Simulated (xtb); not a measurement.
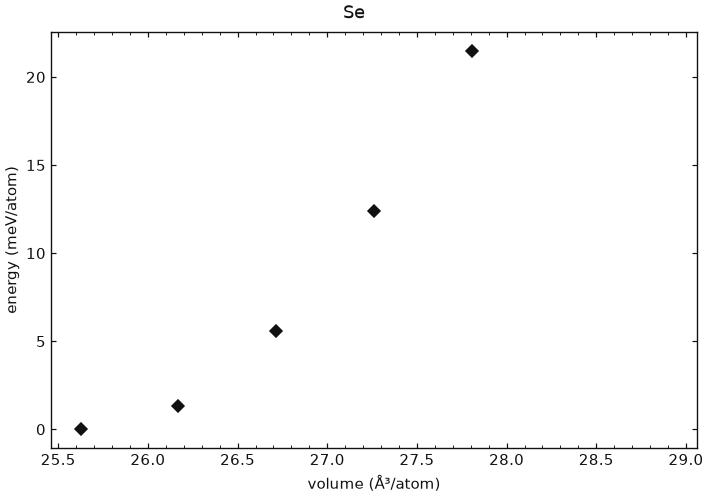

The plot gives the computed energy against volume for Se, space group P3_121 (No. 152).

Cell as given: a = 4.366 Å, b = 4.366 Å, c = 4.954 Å, α = 90.00°, β = 90.00°, γ = 120.00°; 3 atoms.

Computed with xtb 6.7.1: interatomic potential or force field; energies at scaled volumes of the given cell, shape and fractions fixed, counted from the fit's minimum, third-order Birch-Murnaghan fit.

- method: GFN-FF
- potentials: GFN FF

The points at volume 28.35 Å³/atom and 28.90 Å³/atom are left out of the plot. What values does the calculation give there?

```csv
volume (Å³/atom),energy (meV/atom)
28.35,32.62
28.90,45.52
```

Caveats: the fit and the printed pressures don't fully agree, or the minimum lies near the end of the range; periodic GFN-FF energy per atom depends on the supercell; shape and atomic fractions are frozen while scaling, which makes layered, chain and framework solids too stiff.

The xtb run behind this took 0.35 s of wall time on one thread of Arm Neoverse N1. Launch command: `xtb POSCAR --gfnff --grad`. The host was shared with other jobs, which can slow a run.
